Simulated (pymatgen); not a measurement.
# Powder pattern of CaTi₂O₄

CaTi₂O₄, orthorhombic, space group Cmcm (No. 63); a = 3.136 Å, b = 9.727 Å and c = 9.976 Å. This is a computed pattern, not a measured one: kinematic X-ray intensities for X-rays of 0.4959 Å from 0° to 16°, with the atoms at rest and neutral spherical atoms. Lines under 0.5 % of the strongest are left out.

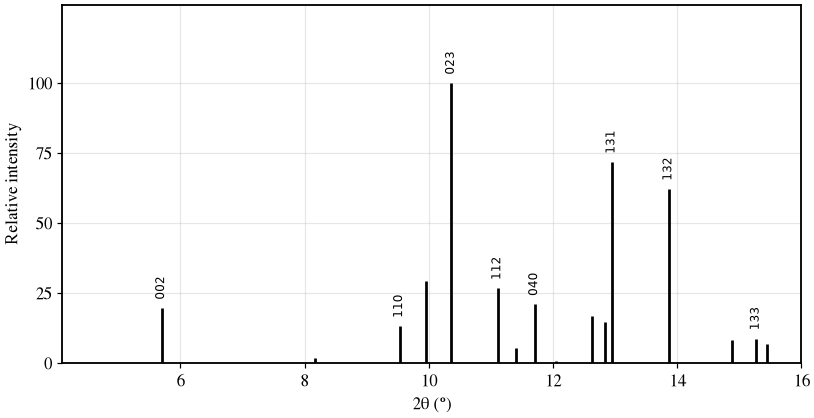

The strongest line is (023) at 2θ = 10.37°, which by Bragg's law belongs to a spacing of 2.745 Å. The next strongest, (131) at 12.95°, reaches 72 % of it. h + k is even for every line, because the cell is C-centred. Towards low angles the pattern ends with (002) at 5.70°, from planes 4.988 Å apart.

The run (pymatgen, X-ray powder pattern, CaTi2O4) took 1.4 s on 1 thread of Arm Neoverse V1, shared host.
